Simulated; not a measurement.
# NHCl (quartet): the correlation ladder at distance Cl1–H2 along a hydrogen transfer = 1.504 Å, 6-31G

How much of the correlation energy of NHCl (quartet) does each wave-function method recover here?

The runs use an electronic-structure code, Gaussian basis; 6-31G, core rule «outside noble gas», up to 6 orbitals frozen.

Plan: UHF; CCSD(T) on ROHF; CCSD(T) on UHF; BCCD(T) on ROHF; CISD; CCSDT(Q) on ROHF; CCSDT(Q) on UHF; CASSCF and MRCISD+Q, 5 electrons in 5 orbitals; CASSCF and NEVPT2, 5 electrons in 5 orbitals; CASSCF and MRCISD+Q, 13 electrons in 9 orbitals; CASSCF and NEVPT4(SD), 13 electrons in 9 orbitals; CASSCF and NEVPT2, 13 electrons in 9 orbitals.

### 1 The geometry

The geometry derives from fragments relaxed apart (PBE0/def2-TZVP) and kept rigid, so it is no stationary point. A hydrogen atom is moved between rigid fragments.

3 atoms, charge 0, spin multiplicity 4.

Atoms are counted from 1 here; the program's logs count them from 0.

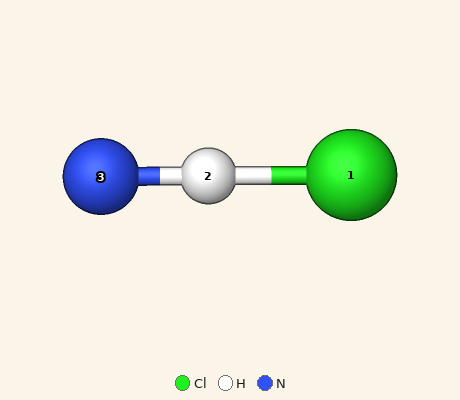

The geometry (chlorine green, hydrogen white, nitrogen blue); atoms are numbered from 1 in the order of the file.

In the tables R marks a restricted open-shell determinant and U an unrestricted one; 'pair' is the active space of 5 electrons in 5 orbitals; 'valence' is the active space of 13 electrons in 9 orbitals; energies count from the table's Hartree-Fock row.

### 2 UHF

The input, in.yaml:

```yaml
crystal:
  periodic: [false, false, false]
  atoms:
    - {symbol: Cl, position_ang: [0.000000, 0.000000, -1.379333]}
    - {symbol: H, position_ang: [0.000000, 0.000000, 0.124667]}
    - {symbol: N, position_ang: [0.000000, 0.000000, 1.254667]}
basis:
  gaussian: {orbitals: 6-31G}
magnetization: {spin_polarized: true, initial_magnetization: 3}
hamiltonian: {xc: hf}
output: {orbitals: {seedname: orbitals}}
```

Started as:

```sh
> dft run in.yaml --threads 1 --pin off --events-out ev --progress --plain --max-ram 3968MiB --backend cpu
```

Standard output:

```text
Functional definition: HF
  name "HF"
  cite "Fock, Z. Phys. 61, 126 (1930) doi:10.1007/BF01340294"
  parent pbe
  exchange = exact_x
  correlation = 0
304 factors; integrals over basis functions are off by at most 2.6e-4 eV
mean field evaluation 1: about -13995.4424 eV, gradient 1.1e1 eV
mean field evaluation 2: about -13995.4662 eV, gradient 1.1e1 eV
mean field evaluation 4: about -13996.5652 eV, gradient 1.8e0 eV
mean field evaluation 8: about -13996.6158 eV, gradient 1.3e-1 eV
mean field -13996.61623310 eV, -514.3661593191 hartree, gradient 1.8e-5 eV, S^2 3.791595; 0 other end points of the search recorded, 0 dependent functions left out
reference -13996.61623310 eV, -514.3661593191 hartree; 14, 11 occupied and 10, 13 virtual orbitals, 304 factors
Total energy: -13996.61623310 eV, -514.3661593191 hartree
```

Wall time 0.15 s (1 thread of AMD EPYC 7R13, shared host).

From the report: ⟨S²⟩ of the determinant 3.792 (pure quartet: 3.75).

### 3 CCSD(T) on ROHF

in.yaml: that of step 2 with these lines changed.

```diff
@@ -8,4 +8,3 @@
   gaussian: {orbitals: 6-31G}
-magnetization: {spin_polarized: true, initial_magnetization: 3}
-hamiltonian: {xc: hf}
-output: {orbitals: {seedname: orbitals}}
+magnetization: {spin_polarized: false, initial_magnetization: 3}
+correlation: {method: ccsd_t, electrons: outside_noble_gas}
```

Launched as before.

Standard output (excerpt; [...] marks lines left out):

```text
Functional definition: HF
  name "HF"
  cite "Fock, Z. Phys. 61, 126 (1930) doi:10.1007/BF01340294"
  parent pbe
[...]
304 factors; integrals over basis functions are off by at most 2.6e-4 eV
[...]
mean field -13996.24146301 eV, -514.3523867725 hartree, gradient 4.8e-6 eV, S^2 3.750000; 3 other end points of the search recorded, 0 dependent functions left out
[...]
determinant -13996.24146301 eV, -514.3523867725 hartree, with singles and doubles -13999.52663434 eV, -514.4731145921 hartree
determinant -13994.55749789 eV, -514.2905021957 hartree, with singles and doubles -13997.44873205 eV, -514.3967530911 hartree
6 core orbitals not correlated: weight in the atoms' cores, before any rotation towards them, 1.000 or more for the frozen orbitals, at most 0.000 for the correlated occupied ones
reference -13996.24146301 eV, -514.3523867725 hartree; 8, 5 occupied and 10, 13 virtual orbitals, 304 factors
second order -2.55026495 eV of doubles, -0.18589973 eV of singles
cycle   1  -3.28512838 eV  change    4.3e-5 eV  update   7.3e-4
[...]
cycle   7  -3.28522402 eV  change    2.5e-6 eV  update   4.5e-6
perturbative correction -0.04879938 eV, -0.0017933442 hartree
Total energy: -13999.57548641 eV, -514.4749098725 hartree
```

Run time: 0.6 s. Hardware: 1 thread of AMD EPYC 7R13, shared host.

From the report: correlation -3.3340 eV; T1 0.034; largest double amplitude 0.08.

### 4 CCSD(T) on UHF

in.yaml: that of step 3 with these lines changed.

```diff
@@ -8,3 +8,3 @@
   gaussian: {orbitals: 6-31G}
-magnetization: {spin_polarized: false, initial_magnetization: 3}
+magnetization: {spin_polarized: true, initial_magnetization: 3}
 correlation: {method: ccsd_t, electrons: outside_noble_gas}
```

Same command.

Standard output (excerpt; [...] marks lines left out):

```text
Functional definition: HF
  name "HF"
  cite "Fock, Z. Phys. 61, 126 (1930) doi:10.1007/BF01340294"
  parent pbe
[...]
304 factors; integrals over basis functions are off by at most 2.6e-4 eV
[...]
mean field -13996.61623310 eV, -514.3661593191 hartree, gradient 6.3e-6 eV, S^2 3.791595; 1 other end points of the search recorded, 0 dependent functions left out
determinant -13996.61623310 eV, -514.3661593191 hartree, with singles and doubles -13999.53555575 eV, -514.4734424479 hartree
determinant -13994.67509938 eV, -514.2948239707 hartree, with singles and doubles -13997.44988399 eV, -514.3967954245 hartree
6 core orbitals not correlated: weight in the atoms' cores, before any rotation towards them, 1.000 or more for the frozen orbitals, at most 0.000 for the correlated occupied ones
reference -13996.61623310 eV, -514.3661593191 hartree; 8, 5 occupied and 10, 13 virtual orbitals, 304 factors
second order -2.38024918 eV of doubles, -0.00000000 eV of singles
cycle   1  -2.91931008 eV  change    1.3e-5 eV  update   9.2e-4
[...]
cycle   8  -2.91954139 eV  change    6.1e-6 eV  update   2.2e-6
perturbative correction -0.04193647 eV, -0.0015411369 hartree
Total energy: -13999.57771096 eV, -514.4749916231 hartree
```

Wall time 0.51 s (1 thread of AMD EPYC 7R13, shared host).

From the report: ⟨S²⟩ of the determinant 3.792 (pure quartet: 3.75); correlation -2.9615 eV; T1 0.016; largest double amplitude 0.07.

### 5 BCCD(T) on ROHF

in.yaml: that of step 4 with these lines changed.

```diff
@@ -8,3 +8,3 @@
   gaussian: {orbitals: 6-31G}
-magnetization: {spin_polarized: true, initial_magnetization: 3}
-correlation: {method: ccsd_t, electrons: outside_noble_gas}
+magnetization: {spin_polarized: false, initial_magnetization: 3}
+correlation: {method: bccd_t, electrons: outside_noble_gas}
```

Launched as before.

Standard output (excerpt; [...] marks lines left out):

```text
Functional definition: HF
  name "HF"
  cite "Fock, Z. Phys. 61, 126 (1930) doi:10.1007/BF01340294"
  parent pbe
[...]
304 factors; integrals over basis functions are off by at most 2.6e-4 eV
[...]
mean field -13996.24146301 eV, -514.3523867725 hartree, gradient 4.8e-6 eV, S^2 3.750000; 3 other end points of the search recorded, 0 dependent functions left out
[...]
determinant -13996.24146301 eV, -514.3523867725 hartree, with singles and doubles -13999.52663434 eV, -514.4731145921 hartree
determinant -13994.55749789 eV, -514.2905021957 hartree, with singles and doubles -13997.44873205 eV, -514.3967530911 hartree
6 core orbitals not correlated: weight in the atoms' cores, before any rotation towards them, 1.000 or more for the frozen orbitals, at most 0.000 for the correlated occupied ones
reference -13996.24146301 eV, -514.3523867725 hartree; 8, 5 occupied and 10, 13 virtual orbitals, 304 factors
second order -2.55026495 eV of doubles, -0.18589973 eV of singles
cycle   1  -3.29071082 eV  change   -5.5e-3 eV  update   1.6e-2
[...]
cycle  10  -3.28147591 eV  change    1.5e-6 eV  update   7.5e-6
perturbative correction -0.05158712 eV, -0.0018957917 hartree
Total energy: -13999.57452604 eV, -514.4748745794 hartree
```

Wall time 0.75 s (1 thread of AMD EPYC 7R13, shared host).

From the report: correlation -3.3331 eV; largest double amplitude 0.07.

### 6 CISD

in.yaml: that of step 5 with these lines changed.

```diff
@@ -9,2 +9,2 @@
 magnetization: {spin_polarized: false, initial_magnetization: 3}
-correlation: {method: bccd_t, electrons: outside_noble_gas}
+correlation: {active_space: {ras: {orbitals: [5, 3, 10], electrons: 13, max_holes: 2, max_particles: 2}, fixed_orbitals: true}}
```

Same command.

Standard output:

```text
Functional definition: HF
  name "HF"
  cite "Fock, Z. Phys. 61, 126 (1930) doi:10.1007/BF01340294"
  parent pbe
  exchange = exact_x
  correlation = 0
304 factors; integrals over basis functions are off by at most 2.6e-4 eV
mean field evaluation 1: about -13995.0324 eV, gradient 1.4e1 eV
mean field evaluation 2: about -13995.0478 eV, gradient 1.4e1 eV
mean field evaluation 4: about -13996.1917 eV, gradient 1.5e0 eV
mean field evaluation 8: about -13996.2343 eV, gradient 4.3e-1 eV
mean field evaluation 16: about -13996.2415 eV, gradient 4.8e-6 eV
mean field evaluation 32: about -13995.1731 eV, gradient 2.0e0 eV
mean field -13996.24146301 eV, -514.3523867725 hartree, gradient 4.8e-6 eV, S^2 3.750000; 3 other end points of the search recorded, 0 dependent functions left out
reference -13996.24146301 eV, -514.3523867725 hartree; 14, 11 occupied and 10, 13 virtual orbitals, 304 factors
state -13999.39087375 eV, -514.4681254822 hartree
Total energy: -13999.39087375 eV, -514.4681254822 hartree
```

It took 1.7 s on 1 thread of AMD EPYC 7R13, shared host.

From the report: 8,776 determinants.

### 7 CCSDT(Q) on ROHF

in.yaml: that of step 6 with these lines changed.

```diff
@@ -9,2 +9,2 @@
 magnetization: {spin_polarized: false, initial_magnetization: 3}
-correlation: {active_space: {ras: {orbitals: [5, 3, 10], electrons: 13, max_holes: 2, max_particles: 2}, fixed_orbitals: true}}
+correlation: {method: ccsdt_q, electrons: outside_noble_gas}
```

Launched as before.

Standard output (excerpt; [...] marks lines left out):

```text
Functional definition: HF
  name "HF"
  cite "Fock, Z. Phys. 61, 126 (1930) doi:10.1007/BF01340294"
  parent pbe
[...]
483 factors; integrals over basis functions are off by at most 6.5e-8 eV
[...]
mean field -13996.24156805 eV, -514.3523906327 hartree, gradient 4.8e-6 eV, S^2 3.750000; 3 other end points of the search recorded, 0 dependent functions left out
[...]
determinant -13996.24156805 eV, -514.3523906327 hartree, with singles and doubles -13999.52671557 eV, -514.4731175772 hartree
determinant -13994.55760474 eV, -514.2905061225 hartree, with singles and doubles -13997.44883520 eV, -514.3967568821 hartree
6 core orbitals not correlated: weight in the atoms' cores, before any rotation towards them, 1.000 or more for the frozen orbitals, at most 0.000 for the correlated occupied ones
reference -13996.24156805 eV, -514.3523906327 hartree; 8, 5 occupied and 10, 13 virtual orbitals, 483 factors
second order -2.55029269 eV of doubles, -0.18589797 eV of singles
cycle   1  -3.05933293 eV  change   -3.2e-1 eV  update   7.0e-2
[...]
cycle  16  -3.34573275 eV  change    2.3e-7 eV  update   1.3e-6
perturbative correction -0.00321192 eV, -0.0001180358 hartree
Total energy: -13999.59051272 eV, -514.4754620792 hartree
```

It took 4.5 s on 1 thread of AMD EPYC 7R13, shared host.

From the report: correlation -3.3489 eV; T1 0.034; largest double amplitude 0.08.

### 8 CCSDT(Q) on UHF

in.yaml: that of step 7 with these lines changed.

```diff
@@ -8,3 +8,3 @@
   gaussian: {orbitals: 6-31G}
-magnetization: {spin_polarized: false, initial_magnetization: 3}
+magnetization: {spin_polarized: true, initial_magnetization: 3}
 correlation: {method: ccsdt_q, electrons: outside_noble_gas}
```

The command is unchanged.

Standard output (excerpt; [...] marks lines left out):

```text
Functional definition: HF
  name "HF"
  cite "Fock, Z. Phys. 61, 126 (1930) doi:10.1007/BF01340294"
  parent pbe
[...]
483 factors; integrals over basis functions are off by at most 6.5e-8 eV
[...]
mean field -13996.61633220 eV, -514.3661629609 hartree, gradient 6.3e-6 eV, S^2 3.791595; 1 other end points of the search recorded, 0 dependent functions left out
determinant -13996.61633220 eV, -514.3661629609 hartree, with singles and doubles -13999.53563707 eV, -514.4734454364 hartree
determinant -13994.67520151 eV, -514.2948277239 hartree, with singles and doubles -13997.44998703 eV, -514.3967992111 hartree
6 core orbitals not correlated: weight in the atoms' cores, before any rotation towards them, 1.000 or more for the frozen orbitals, at most 0.000 for the correlated occupied ones
reference -13996.61633220 eV, -514.3661629609 hartree; 8, 5 occupied and 10, 13 virtual orbitals, 483 factors
second order -2.38027054 eV of doubles, -0.00000000 eV of singles
cycle   1  -2.71189802 eV  change   -3.3e-1 eV  update   5.5e-2
[...]
cycle  17  -2.97280634 eV  change   -8.8e-7 eV  update   4.2e-7
perturbative correction -0.00338173 eV, -0.0001242762 hartree
Total energy: -13999.59252026 eV, -514.4755358549 hartree
```

Run time: 3.7 s. Hardware: 1 thread of AMD EPYC 7R13, shared host.

From the report: ⟨S²⟩ of the determinant 3.792 (pure quartet: 3.75); correlation -2.9762 eV; T1 0.016; largest double amplitude 0.08.

(Part 1 of 2 ends here.)
